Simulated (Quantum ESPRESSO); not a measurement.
**Run report: AsS$_{2}$, band-structure run (part 1 of 2)**

- system: AsS$_{2}$ (3 atoms in the cell)
- method: Kohn-Sham DFT of a periodic cell, vdW-DF-cx, GBRV 1.5 PBEsol, no spin polarisation (Quantum ESPRESSO 7.5)

The structure was made by swapping elements on the sites of another compound; it need not be a known phase.

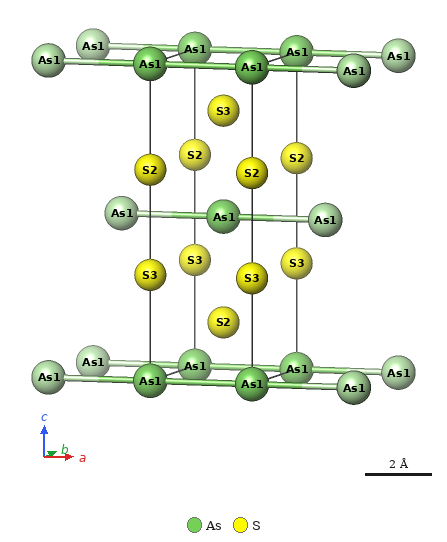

Figure 1. The structure (ball-and-stick view of the cell 2 times as large as that of the calculation, set on its symmetry axes, seen slightly off an axis; neighbours outside the cell are drawn fainter; atoms are numbered from 1 in the order of the input). An atom can appear more than once, as a periodic image.

## Input
```
&CONTROL
  calculation = 'scf'
  prefix = 'pwscf'
  outdir = './tmp'
  pseudo_dir = './pseudo'
  tprnfor = .true.
  tstress = .true.
  disk_io = 'low'
/
&SYSTEM
  ibrav = 0
  nat = 3
  ntyp = 2
  ecutwfc = 45
  ecutrho = 360
  nbnd = 15
  input_dft = 'vdw-df-cx'
  occupations = 'smearing'
  smearing = 'mv'
  degauss = 0.00999582
/
&ELECTRONS
  conv_thr = 6d-10
  electron_maxstep = 120
  mixing_beta = 0.5
/
ATOMIC_SPECIES
As    74.9216 as_pbesol_v1.uspp.F.UPF
S     32.0600 s_pbesol_v1.4.uspp.F.UPF
CELL_PARAMETERS bohr
  -3.0928908431    4.2894371172    9.2351614342
   3.0928908431   -4.2894371172    9.2351614342
   3.0928908431    4.2894371172   -9.2351614342
ATOMIC_POSITIONS bohr
As     0.0000000000    0.0000000000    0.0000000000
S      0.0000000000    0.0000000000   12.3012352151
S      0.0000000000    0.0000000000    6.1690876534
K_POINTS automatic
10 10 10 0 0 0
```

## File pp_density.in
```
&INPUTPP
  prefix = 'pwscf'
  outdir = './tmp'
  filplot = 'density.dat'
  plot_num = 0
/
&PLOT
  nfile = 1
  filepp(1) = 'density.dat'
  iflag = 3
  output_format = 6
  fileout = 'density.cube'
/
```

## File pp_potential.in
```
&INPUTPP
  prefix = 'pwscf'
  outdir = './tmp'
  filplot = 'potential.dat'
  plot_num = 11
/
&PLOT
  nfile = 1
  filepp(1) = 'potential.dat'
  iflag = 3
  output_format = 6
  fileout = 'potential.cube'
/
```

## File bands.in
```
&CONTROL
  calculation = 'bands'
  prefix = 'pwscf'
  outdir = './tmp'
  pseudo_dir = './pseudo'
  disk_io = 'low'
  verbosity = 'high'
/
&SYSTEM
  ibrav = 0
  nat = 3
  ntyp = 2
  ecutwfc = 45
  ecutrho = 360
  nbnd = 15
  input_dft = 'vdw-df-cx'
  occupations = 'smearing'
  smearing = 'mv'
  degauss = 0.00999582
/
&ELECTRONS
  conv_thr = 1d-08
  electron_maxstep = 120
  mixing_beta = 0.5
  diago_full_acc = .true.
/
ATOMIC_SPECIES
As    74.9216 as_pbesol_v1.uspp.F.UPF
S     32.0600 s_pbesol_v1.4.uspp.F.UPF
CELL_PARAMETERS bohr
  -3.0928908431    4.2894371172    9.2351614342
   3.0928908431   -4.2894371172    9.2351614342
   3.0928908431    4.2894371172   -9.2351614342
ATOMIC_POSITIONS bohr
As     0.0000000000    0.0000000000    0.0000000000
S      0.0000000000    0.0000000000   12.3012352151
S      0.0000000000    0.0000000000    6.1690876534
K_POINTS crystal
60
 0.0000000000  0.0000000000  0.0000000000 1
-0.0397200203  0.0397200203  0.0397200203 1
-0.0794400406  0.0794400406  0.0794400406 1
-0.1191600609  0.1191600609  0.1191600609 1
-0.1588800812  0.1588800812  0.1588800812 1
-0.1986001016  0.1986001016  0.1986001016 1
-0.2383201219  0.2383201219  0.2383201219 1
-0.2780401422  0.2780401422  0.2780401422 1
-0.3433959306  0.3433959306  0.2126843537 1
-0.4087517191  0.4087517191  0.1473285653 1
-0.4741075075  0.4741075075  0.0819727769 1
-0.5000000000  0.5000000000  0.0000000000 1
-0.7500000000  0.2500000000  0.2500000000 1
-0.6875000000  0.1875000000  0.3125000000 1
-0.6250000000  0.1250000000  0.3750000000 1
-0.5625000000  0.0625000000  0.4375000000 1
-0.5000000000  0.0000000000  0.5000000000 1
-0.6109799289 -0.1390200711  0.6109799289 1
-0.7219598578 -0.2780401422  0.7219598578 1
-0.6849665482 -0.3150334518  0.6849665482 1
-0.6479732386 -0.3520267614  0.6479732386 1
-0.6109799289 -0.3890200711  0.6109799289 1
-0.5739866193 -0.4260133807  0.5739866193 1
-0.5369933096 -0.4630066904  0.5369933096 1
-0.5000000000 -0.5000000000  0.5000000000 1
-0.4000000000 -0.4000000000  0.4000000000 1
-0.3000000000 -0.3000000000  0.3000000000 1
-0.2000000000 -0.2000000000  0.2000000000 1
-0.1000000000 -0.1000000000  0.1000000000 1
 0.0000000000  0.0000000000  0.0000000000 1
-0.0506554391  0.0506554391 -0.0506554391 1
-0.1013108782  0.1013108782 -0.1013108782 1
-0.1519663173  0.1519663173 -0.1519663173 1
-0.2026217565  0.2026217565 -0.2026217565 1
-0.2532771956  0.2532771956 -0.2532771956 1
-0.3039326347  0.3039326347 -0.3039326347 1
-0.4019663173  0.1519663173 -0.1519663173 1
-0.5000000000  0.0000000000  0.0000000000 1
-0.5312500000  0.0312500000  0.0312500000 1
-0.5625000000  0.0625000000  0.0625000000 1
-0.5937500000  0.0937500000  0.0937500000 1
-0.6250000000  0.1250000000  0.1250000000 1
-0.6562500000  0.1562500000  0.1562500000 1
-0.6875000000  0.1875000000  0.1875000000 1
-0.7187500000  0.2187500000  0.2187500000 1
-0.7500000000  0.2500000000  0.2500000000 1
-0.5258924925  0.5258924925 -0.0819727769 1
-0.4981475103  0.4981475103 -0.1097177591 1
-0.4704025281  0.4704025281 -0.1374627413 1
-0.4426575458  0.4426575458 -0.1652077235 1
-0.4149125636  0.4149125636 -0.1929527058 1
-0.3871675814  0.3871675814 -0.2206976880 1
-0.3594225991  0.3594225991 -0.2484426702 1
-0.3316776169  0.3316776169 -0.2761876525 1
-0.3039326347  0.3039326347 -0.3039326347 1
-0.6960673653 -0.3039326347  0.3039326347 1
-0.6470505240 -0.3529494760  0.3529494760 1
-0.5980336827 -0.4019663173  0.4019663173 1
-0.5490168413 -0.4509831587  0.4509831587 1
-0.5000000000 -0.5000000000  0.5000000000 1
```

Run as:
```bash
OMP_NUM_THREADS=1 pw.x -in pw.in > pw.out
OMP_NUM_THREADS=1 pp.x -in pp_density.in > pp_density.out
OMP_NUM_THREADS=1 pp.x -in pp_potential.in > pp_potential.out
OMP_NUM_THREADS=1 pw.x -in bands.in > bands.out
```

## Output
```
This program is part of the open-source Quantum ESPRESSO suite
     for quantum simulation of materials; please cite
         "P. Giannozzi et al., J. Phys.:Condens. Matter 21 395502 (2009);
         "P. Giannozzi et al., J. Phys.:Condens. Matter 29 465901 (2017);
         "P. Giannozzi et al., J. Chem. Phys. 152 154105 (2020);
          URL
     in publications or presentations arising from this work. More details at

     IMPORTANT: XC functional enforced from input :
     Exchange-correlation= VDW-DF-CX
                           (   1   4  27   0   1   0   0)
     Any further DFT definition will be discarded
     Please, verify this is what you really want

     Message from routine setup:
     using ibrav=0 with symmetry is DISCOURAGED, use correct ibrav instead

     G-vector sticks info
     --------------------
     sticks:   dense  smooth     PW     G-vecs:    dense   smooth      PW
     Sum        2797    1401    499                56489    20033    4267

     Using Slab Decomposition

     bravais-lattice index     =            0
     lattice parameter (alat)  =      10.6421  a.u.
     unit-cell volume          =     490.0827 (a.u.)^3
     number of atoms/cell      =            3
     number of atomic types    =            2
     number of electrons       =        17.00
     number of Kohn-Sham states=           15
     kinetic-energy cutoff     =      45.0000  Ry
     charge density cutoff     =     360.0000  Ry
     scf convergence threshold =      6.0E-10
     mixing beta               =       0.5000
     number of iterations used =            8  plain     mixing
     Exchange-correlation= VDW-DF-CX
                           (   1   4  27   0   1   0   0)

     celldm(1)=  10.642060  celldm(2)=   0.000000  celldm(3)=   0.000000
     celldm(4)=   0.000000  celldm(5)=   0.000000  celldm(6)=   0.000000

     crystal axes: (cart. coord. in units of alat)
               a(1) = (  -0.290629   0.403065   0.867798 )
               a(2) = (   0.290629  -0.403065   0.867798 )
               a(3) = (   0.290629   0.403065  -0.867798 )

     reciprocal axes: (cart. coord. in units 2 pi/alat)
               b(1) = (  0.000000  1.240496  0.576171 )
               b(2) = (  1.720407  0.000000  0.576171 )
               b(3) = (  1.720407  1.240496  0.000000 )

     PseudoPot. # 1 for As read from file:
     as_pbesol_v1.uspp.F.UPF
     Pseudo is Ultrasoft + core correction, Zval =  5.0
     Generated by new atomic code, or converted to UPF format
     Using radial grid of  875 points,  6 beta functions with:
                l(1) =   0
                l(2) =   0
                l(3) =   1
                l(4) =   1
                l(5) =   2
                l(6) =   2
     Q(r) pseudized with  8 coefficients,  rinner =    1.300   1.300   1.300
                                                       1.300   1.300

     PseudoPot. # 2 for S  read from file:
     s_pbesol_v1.4.uspp.F.UPF
     Pseudo is Ultrasoft + core correction, Zval =  6.0
     Generated by new atomic code, or converted to UPF format
     Using radial grid of  907 points,  6 beta functions with:
                l(1) =   0
                l(2) =   0
                l(3) =   1
                l(4) =   1
                l(5) =   2
                l(6) =   2
     Q(r) pseudized with  8 coefficients,  rinner =    1.300   1.300   1.300
                                                       1.300   1.300

     atomic species   valence    mass     pseudopotential
     As                5.00    74.92160     As( 1.00)
     S                 6.00    32.06000     S ( 1.00)

      8 Sym. Ops., with inversion, found

   Cartesian axes

     site n.     atom                  positions (alat units)
         1        As     tau(   1) = (   0.0000000   0.0000000   0.0000000  )
         2        S      tau(   2) = (   0.0000000   0.0000000   1.1559073  )
         3        S      tau(   3) = (   0.0000000   0.0000000   0.5796892  )

     number of k points=   171  Marzari-Vanderbilt smearing, width (Ry)=  0.0100

     Number of k-points >= 100: set verbosity='high' to print them.

     Dense  grid:    56489 G-vectors     FFT dimensions: (  72,  72,  72)

     Smooth grid:    20033 G-vectors     FFT dimensions: (  45,  45,  45)

     Initial potential from superposition of free atoms

     starting charge      16.9997, renormalised to      17.0000

     %%%%%%%%%%%%%%%%%%%%%%%%%%%%%%%%%%%%%%%%%%%%%%%%%%%%%%%%%%%%%%%%%%%%%%%%
     %                                                                      %
     % You are using vdW-DF, which was implemented by the Thonhauser group. %
     % Please cite the following two papers that made this development      %
     % possible and the two reviews that describe the various versions:     %
     %                                                                      %
     %   T. Thonhauser et al., PRL 115, 136402 (2015).                      %
     %   T. Thonhauser et al., PRB 76, 125112 (2007).                       %
     %   K. Berland et al., Rep. Prog. Phys. 78, 066501 (2015).             %
     %   D.C. Langreth et al., J. Phys.: Condens. Matter 21, 084203 (2009). %
     %                                                                      %
     % If you are calculating stress with vdW-DF, please also cite:         %
     %                                                                      %
     %   R. Sabatini et al., J. Phys.: Condens. Matter 24, 424209 (2012).   %
     %                                                                      %
     %%%%%%%%%%%%%%%%%%%%%%%%%%%%%%%%%%%%%%%%%%%%%%%%%%%%%%%%%%%%%%%%%%%%%%%%

     %%%%%%%%%%%%%%%%%%%%%%%%%%%%%%%%%%%%%%%%%%%%%%%%%%%%%%%%%%%%%%%%%%%%%%%%
     %                                                                      %
     %  vdW-DF NEWS:                                                        %
     %                                                                      %
     %  * vdW-DF3 is now available. DOI: 10.1021/acs.jctc.0c00471           %
     %    use with input_dft = 'vdW-DF3-opt1' or 'vdW-DF3-opt2'             %
     %                                                                      %
     %  * Unscreened and range-separated hybrid vdW-DF-cx functionals       %
     %    DOI: 10.1063/1.4986522 and 10.1088/1361-648X/ac2ad2               %
     %    use with input_dft = 'vdW-DF-cx0'    and 'vdW-DF-ahcx'            %
     %  * Unscreened and range-separated hybrid vdW-DF2-b86r functionals    %
     %    DOI: 10.1063/1.4986522 and DOI: 10.1103/PhysRevX.12.041003        %
     %    use with input_dft = 'vdW-DF2-br0' and 'vdW-DF2-ahbr'             %
     %                                                                      %
     %%%%%%%%%%%%%%%%%%%%%%%%%%%%%%%%%%%%%%%%%%%%%%%%%%%%%%%%%%%%%%%%%%%%%%%%

     Starting wfcs are   12 randomized atomic wfcs +    3 random wfcs

     Self-consistent Calculation

     iteration #  1     ecut=    45.00 Ry     beta= 0.50
     Davidson diagonalization with overlap
     ethr =  1.00E-02,  avg # of iterations =  6.1

     total energy              =     -87.83420467 Ry
     estimated scf accuracy    <       0.34769409 Ry
```

Run time: the vdW-DF-cx band structure behind this (3 atoms in its input) took 7.8 min of wall time on one thread of AMD EPYC 9R14 (Zen 4). The host was shared with other jobs, which can slow a run.
